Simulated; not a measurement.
# FeHCl2: one candidate of a structure search

Where does this trial cell of FeHCl2 go when cell and atoms are let free?

Program: an electronic-structure code. Level of theory: DFT PBE, scalar-relativistic, plane waves, PAW. These are calculated values, not measurements.

### Step 1. The system as given

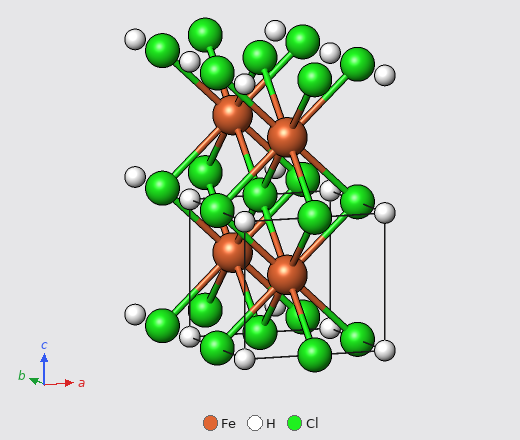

Start, viewed slightly off an axis; iron orange, hydrogen white, chlorine green. 1×2×2 cells are drawn. Atoms on the faces are drawn again on the opposite ones.

Structure file:

```cif
data_structure
_symmetry_space_group_name_H-M 'P4/mmm'
_symmetry_Int_Tables_number 123
_cell_length_a 4.1795
_cell_length_b 4.1795
_cell_length_c 3.8678
_cell_angle_alpha 90.000
_cell_angle_beta 90.000
_cell_angle_gamma 90.000
_cell_volume 67.56
loop_
_atom_site_label
_atom_site_type_symbol
_atom_site_symmetry_multiplicity
_atom_site_Wyckoff_symbol
_atom_site_fract_x
_atom_site_fract_y
_atom_site_fract_z
_atom_site_occupancy
Fe1 Fe 1 d 0.50000 0.50000 0.50000 1
H1 H 1 a 0.00000 0.00000 0.00000 1
Cl1 Cl 2 f 0.50000 0.00000 0.00000 1
```

A structure generator made this guess: species swapped into a database cell of CaH2Pd (P4/mmm, No. 123), with Fe on the Ca sites, Cl on the H sites and H on the Pd sites. The dimensions are guesses.

### Step 2. A first look at the guess

Input file input.yaml:

```yaml
crystal:
  lattice:
    - [4.1795089, 0.0, 0.0]
    - [0.0, 4.1795089, 0.0]
    - [0.0, 0.0, 3.86776833]
  atoms:
    - { symbol: Fe, position: [0.5, 0.5, 0.5], spin: 4.0 }
    - { symbol: H, position: [0.0, 0.0, 0.0] }
    - { symbol: Cl, position: [0.5, 0.0, 0.0] }
    - { symbol: Cl, position: [0.0, 0.5, 0.0] }
basis:
  ecutwfc: 420
kpoints:
  mp_grid: { grid: [4, 4, 4] }
hamiltonian:
  xc: pbe
scf:
  occupations: { method: gaussian, width: 0.1 }
  lower_state_search: "off"
output:
  forces: true
  stress: true
  eigenvalues: true
  populations: true
magnetization:
  spin_polarized: true
```

On the command line:

```console
> dft run input.yaml --threads 1 --pin off --max-ram 2048MiB --backend cpu --events-out ev --progress --plain --runs-dir out
```

Output:

```text
Warning: RAYON_NUM_THREADS=1 ignored (pool sized by the plan → 1); use --threads N
Engine: dft, aarch64-unknown-linux-gnu
Pseudopotentials: kind: paw
Pseudopotential: Fe, paw, valence charge 16, recommended cutoff 420 eV (normal), Fe.paw
Pseudopotential: H, paw, valence charge 1, recommended cutoff 420 eV (normal), H.paw
Pseudopotential: Cl, paw, valence charge 7, recommended cutoff 420 eV (normal), Cl.paw
Functional definition: PBE
  parameter kappa = 0.804
  parameter beta = 0.06672455060314922
  exchange = pbe_x(kappa = kappa, mu = beta*pi^2/3)
  correlation = pbe_c(beta = beta)
Crystal: 4 atoms, lattice volume = 67.563 Å³
Basis set: ecut = 420 eV, 1309 PW (Γ), exchange–correlation on 60×60×54 points (8 copies of the dense FFT grid, shifted against one another)
Bands: 22, of which v1, the nominal top of the filled ones, is band 16 counted from 1 (15 counted from 0)
Symmetry: 16 space group operations
Space group: P4/mmm (ITA 123), of the structure as read, at distance tolerance 4.1e-5 Å
Magnetic group: BNS 123.339 (UNI 999), of the structure as read, at distance tolerance 4.1e-5 Å
k-points: 18 of 64
Non-local potential: Fe, projectors of the file, l = 0: 3, l = 1: 2, l = 2: 3, l = 3: 1
Non-local potential: H, projectors of the file, l = 0: 2, l = 1: 1
Non-local potential: Cl, projectors of the file, l = 0: 2, l = 1: 2, l = 2: 2
PAW form: soft (Blöchl's): semilocal exchange-correlation on the pseudo side does not see the compensation charge
PAW one-centre angular grid: Fe, 590 points (default); XC on 64 Gauss nodes
PAW one-centre angular grid: H, 110 points (default); XC on 64 Gauss nodes
PAW one-centre angular grid: Cl, 110 points (default); XC on 64 Gauss nodes
Starting moments: Σ|m| = 4 μB on 1 of 4 sites
Initial wavefunctions: pseudopotential atomic-orbital guess
Functional: x = pbe(κ = 0.804, μ = 0.2195149727645171), c = pbe(β = 0.06672455060314922)
SCF iter   1: F=—  HF=-6671.591146 eV  |F-HF|=—  |Δ(HF+E_count)|=         —  Δρ=4.08e-1 (↑8.56e-2 ↓4.08e-1)  dr2=1.81e2  dr2_m=1.84e1  M=0.205 μB ∫|m|=0.285 μB  β_m=0.30  ethr=3.10e-3  ⟨swp⟩=5.1  Hψ=3323  notcnv=0
preconditioner: auto → Kerker (q_TF=auto, 2.396 Å⁻¹)  [metal: Δε(μ)=0.030 eV  Ē_g=10.498 eV  σ=0.100 eV  W_gap=0.17  n_scr=18 (ndim 8)  ℏωp=21.7 eV  f_vac=0.031  D(μ)=2.22/eV (n_scr^D=18)]
spin=Collinear: Kerker preconditioning applied to the charge; magnetization (m = ρ↑ − ρ↓) channel mixes plain (no charge-response kernel on spin).
SCF iter   2: F=—  HF=-6657.669405 eV  |F-HF|=—  |Δ(HF+E_count)|=    1.39e1  Δρ=1.39e-1 (↑1.10e-1 ↓1.39e-1)  dr2=3.17e1  dr2_m=3.27e-1  M=4.914 μB ∫|m|=4.944 μB  β_m=0.30  ethr=3.10e-3  ⟨swp⟩=4.1  Hψ=2434  notcnv=0  defer=70
preconditioner: auto → Resta (q_TF=auto, 2.396 Å⁻¹)  ε∞=5.8  [insulator: Δε(μ)=0.124 eV  Ē_g=9.853 eV  σ=0.100 eV  W_gap=0.61  n_scr=18 (ndim 8)  ℏωp=21.7 eV  f_vac=0.026  D(μ)=1.54/eV (n_scr^D=6)  ε∞_Penn≈5.8]
spin=Collinear: Resta preconditioning applied to the charge; magnetization (m = ρ↑ − ρ↓) channel mixes plain (no charge-response kernel on spin).
SCF iter   3: F=—  HF=-6652.989130 eV  |F-HF|=—  |Δ(HF+E_count)|=    4.68e0  Δρ=3.96e-2 (↑3.96e-2 ↓2.60e-2)  dr2=5.58e-1  dr2_m=3.90e-1  M=3.435 μB ∫|m|=3.533 μB  β_m=0.30  ethr=3.10e-3  ⟨swp⟩=3.6  Hψ=2079  notcnv=0  defer=50
Mixer restart at iter 3: flushing history
spin-set hold released at iteration 3 (the charge has settled, or the pull on large starting moments outlasts its swing): the magnetisation degrees of freedom join the quasi-Newton model from the next iteration; the mixer history was flushed
SCF iter   4: F=—  HF=-6652.950282 eV  |F-HF|=—  |Δ(HF+E_count)|=   3.88e-2  Δρ=3.77e-2 (↑2.21e-2 ↓3.77e-2)  dr2=6.98e-1  dr2_m=4.15e-1  M=3.313 μB ∫|m|=3.388 μB  β_m=0.59  ethr=1.80e-3  ⟨swp⟩=2.5  Hψ=1498  notcnv=0  defer=29
SCF iter   5: F=—  HF=-6653.173665 eV  |F-HF|=—  |Δ(HF+E_count)|=   2.23e-1  Δρ=2.95e-2 (↑1.69e-2 ↓2.95e-2)  dr2=1.05e0  dr2_m=5.17e-2  M=3.687 μB ∫|m|=3.751 μB  β_m=0.58  ethr=1.80e-3  ⟨swp⟩=2.3  Hψ=1136  notcnv=0  defer=30
SCF iter   6: F=—  HF=-6653.243021 eV  |F-HF|=—  |Δ(HF+E_count)|=   6.94e-2  Δρ=9.41e-3 (↑3.34e-3 ↓9.41e-3)  dr2=3.67e-2  dr2_m=1.87e-2  M=3.382 μB ∫|m|=3.469 μB  β_m=0.66  ethr=1.80e-3  ⟨swp⟩=2.0  Hψ=1378  notcnv=0  defer=46
SCF iter   7: F=—  HF=-6653.263876 eV  |F-HF|=—  |Δ(HF+E_count)|=   2.09e-2  Δρ=2.06e-3 (↑1.26e-3 ↓2.06e-3)  dr2=5.58e-3  dr2_m=2.59e-4  M=3.410 μB ∫|m|=3.513 μB  β_m=0.75  ethr=1.18e-4  ⟨swp⟩=2.6  Hψ=1236  notcnv=0  defer=47
SCF iter   8: F=—  HF=-6653.265051 eV  |F-HF|=—  |Δ(HF+E_count)|=   1.17e-3  Δρ=1.80e-3 (↑9.18e-4 ↓1.80e-3)  dr2=3.30e-3  dr2_m=7.51e-4  M=3.365 μB ∫|m|=3.490 μB  β_m=0.82  ethr=1.80e-5  ⟨swp⟩=1.5  Hψ=922  notcnv=0  defer=47
SCF iter   9: F=—  HF=-6653.265962 eV  |F-HF|=—  |Δ(HF+E_count)|=   9.11e-4  Δρ=1.55e-3 (↑8.83e-4 ↓1.55e-3)  dr2=2.92e-3  dr2_m=5.24e-4  M=3.347 μB ∫|m|=3.496 μB  β_m=0.91  ethr=1.06e-5  ⟨swp⟩=1.3  Hψ=757  notcnv=0  defer=47
SCF iter  10: F=—  HF=-6653.267319 eV  |F-HF|=—  |Δ(HF+E_count)|=   1.36e-3  Δρ=1.85e-3 (↑3.46e-4 ↓1.85e-3)  dr2=2.70e-3  dr2_m=5.24e-4  M=3.335 μB ∫|m|=3.541 μB  β_m=0.95  ethr=9.41e-6  ⟨swp⟩=2.0  Hψ=1021  notcnv=0  defer=47
SCF iter  11: F=—  HF=-6653.267121 eV  |F-HF|=—  |Δ(HF+E_count)|=   1.97e-4  Δρ=1.41e-3 (↑1.26e-3 ↓1.41e-3)  dr2=1.83e-3  dr2_m=8.28e-4  M=3.309 μB ∫|m|=3.582 μB  β_m=0.71  ethr=8.70e-6  ⟨swp⟩=2.1  Hψ=1155  notcnv=0  defer=47
SCF iter  12: F=—  HF=-6653.267539 eV  |F-HF|=—  |Δ(HF+E_count)|=   4.18e-4  Δρ=7.12e-4 (↑5.79e-4 ↓7.12e-4)  dr2=4.67e-4  dr2_m=1.83e-4  M=3.311 μB ∫|m|=3.570 μB  β_m=0.82  ethr=5.91e-6  ⟨swp⟩=1.5  Hψ=855  notcnv=0  defer=48
SCF iter  13: F=—  HF=-6653.267825 eV  |F-HF|=—  |Δ(HF+E_count)|=   2.86e-4  Δρ=1.11e-4 (↑3.22e-5 ↓1.11e-4)  dr2=1.17e-5  dr2_m=2.39e-6  M=3.313 μB ∫|m|=3.553 μB  β_m=0.91  ethr=1.51e-6  ⟨swp⟩=2.1  Hψ=992  notcnv=0  defer=48
SCF iter  14: F=—  HF=-6653.267806 eV  |F-HF|=—  |Δ(HF+E_count)|=   1.94e-5  Δρ=3.36e-5 (↑3.20e-5 ↓3.36e-5)  dr2=1.92e-7  dr2_m=6.21e-7  M=3.313 μB ∫|m|=3.553 μB  β_m=0.93  ethr=3.78e-8  ⟨swp⟩=2.1  Hψ=1112  notcnv=0  defer=49
SCF iter  15: F=—  HF=-6653.267808 eV  |F-HF|=—  |Δ(HF+E_count)|=   1.70e-6  Δρ=2.45e-5 (↑1.13e-5 ↓2.45e-5)  dr2=6.22e-7  dr2_m=8.95e-8  M=3.313 μB ∫|m|=3.552 μB  β_m=0.96  ethr=3.23e-10  ⟨swp⟩=9.1  Hψ=4318  notcnv=0
iter 16 met the thresholds in force, and the SCF goes on: an eigenvalue changes by 1.56 meV, over its tolerance of 0.50 meV (output.eigenvalues, Limitations)
SCF iter  16: F=-6653.267808 eV  HF=-6653.267808 eV  |F-HF|=6.40e-8  |Δ(HF+E_count)|=   6.42e-8  Δρ=8.62e-6 (↑4.53e-6 ↓8.62e-6)  dr2=8.45e-8  dr2_m=1.31e-8  M=3.313 μB ∫|m|=3.552 μB  β_m=0.96  ethr=3.23e-10  ⟨swp⟩=2.1  Hψ=2416  notcnv=0
SCF iter  17: F=-6653.267808 eV  HF=-6653.267808 eV  |F-HF|=2.11e-8  |Δ(HF+E_count)|=   5.26e-9  Δρ=4.72e-6 (↑2.56e-6 ↓4.72e-6)  dr2=2.61e-8  dr2_m=4.13e-9  M=3.313 μB ∫|m|=3.552 μB  ethr=2.73e-10  ⟨swp⟩=2.0  Hψ=1923  notcnv=0
SCF 1 converged in 17 iterations: F = -6653.267808 eV  dr2 = 2.61e-8
SCF converged after 17 iterations
an eigenvalue changed by more than its tolerance at an iteration that met the thresholds in force, so the SCF went on 1 time: the last check found none over its tolerance
Magnetization: 3.3133 μB (17.1567 up, 13.8433 down)
Absolute magnetization: 3.5521 μB (∫|ρ↑−ρ↓|, with the PAW one-centre terms)
Spin contamination: 0.1265 ħ² per cell (⟨S²⟩ above its minimum at these occupations)
Per-site moments (μB) at R_I (Å): [(3.2448340650629857, 1.1745014227822073), (-0.0849395652032476, 0.862023710625), (0.030109626198603107, 0.862023710625), (0.030109626198603724, 0.862023710625)]
Free energy (F): -6653.267808 eV
Harris-Foulkes:  -6653.267808 eV  (|F-HF|=2.11e-8)
Internal energy: -6653.249549 eV  (E = F + TS)
E sigma→0 (E₀):  -6653.258678 eV
Entropy (-TS):   -0.018259 eV (-4.565 meV/atom)
Fermi energy:    6.858340 eV
--- Per-component energies (eV) ---
  E_band       = -415.107110
  E_kinetic    = 675.450690
  E_local      = -3749.359812  (includes V_loc(G=0)·N_el)
  E_nonlocal   = 293.801192
  E_hartree    = 1535.193535
  E_xc         = -334.363446
  E_vxc        = -398.450383  (∫ρ·V_xc dr)
  E_paw        = -2693.965772  (= ΣΔE_a)
  E_vpaw       = -306.925649  (= ΣTr[D̂ρ^β])
  E_aug_tail   = 0.000160  (compensation charges beyond the density's cutoff)
  E_ewald      = -2380.006096
  E_smearing   = -0.018259  (= −TS)
  E_closure    = -0.000000  (closes the sum)
  Σ components = -6653.267808   (vs F -6653.267808, Δ=0.00e0)
--- Forces (eV/Å), atoms counted from 1 ---
  atom   1  Fe     0.00000000    -0.00000000     0.00000000
  atom   2  H      0.00000000     0.00000000     0.00000000
  atom   3  Cl     0.00000000    -0.00000000     0.00000000
  atom   4  Cl     0.00000000    -0.00000000     0.00000000
  max |Σ_I F_I| component: 1.90e-29 eV/Å
--- Stress (GPa, compression-positive) ---
        4.607866       0.000000       0.000000
        0.000000       4.607866       0.000000
        0.000000       0.000000     -11.674907
  P = ⅓ Tr σ = -0.8197 GPa (-8.197 kbar)
--- Band table (eV; the first three rows and the last of 36) ---
  k-point 0 ↑: bands = ["-81.9080", "-48.3271", "-47.8546", "-47.8546", "-10.4946", "-8.4113", "0.9627", "0.9627", "1.9910", "3.7231", "3.7903", "3.7903", "3.8847", "3.9865", "4.4771", "4.4771", "4.9331", "4.9972", "6.4201", "12.6978", "14.7048", "15.1555"]
  k-point 1 ↑: bands = ["-81.9080", "-48.3276", "-47.8545", "-47.8545", "-10.3982", "-8.3507", "0.7722", "0.8805", "0.8805", "2.5775", "3.7865", "3.7865", "4.1746", "4.8393", "4.9094", "4.9094", "4.9557", "5.0856", "8.2161", "12.4309", "12.4309", "12.4645"]
  k-point 2 ↑: bands = ["-81.9080", "-48.3281", "-47.8545", "-47.8545", "-10.2969", "-8.2881", "-0.0553", "0.8039", "0.8039", "1.9904", "3.8234", "3.8234", "4.5072", "4.9786", "5.0742", "5.1432", "5.3639", "5.3639", "10.6132", "10.9229", "11.0624", "11.0624"]
  k-point 17 ↓: bands = ["-78.3254", "-44.6266", "-44.4359", "-44.4359", "-9.1708", "-9.1708", "-1.4300", "0.0013", "1.7599", "1.7599", "5.2090", "5.2536", "6.2263", "6.9678", "7.6026", "7.6561", "7.6561", "7.9208", "10.3305", "10.7930", "15.0880", "15.0880"]
--- Löwdin populations: 4 sites ---
  site symbol       q [e]    m [muB]
     0     Fe     15.1578     3.3378
     1      H      0.9066    -0.1033
     2     Cl      7.3752     0.0491
     3     Cl      7.3752     0.0491
  spilling = 0.005975 (of n_electrons = 31.000000)
```

It took 5.9 s on 1 thread of Arm Neoverse V2, shared host; peak memory 0.33 GiB.

Per atom:

```csv
atom,moment in the atom's sphere (μB),Löwdin electrons
Fe1,3.24,15.16
H2,-0.08,0.91
Cl3,0.03,7.38
Cl4,0.03,7.38
```

The Löwdin counts miss 0.19 of the 31 electrons, which the atomic orbitals do not span, so they are no charges.

The probe gives pressure -0.8 GPa, largest force 0.00 eV/Å, gap on this mesh none (metal). The relaxation goes to the converged mesh at once.

(Part 1 of 3 ends here.)
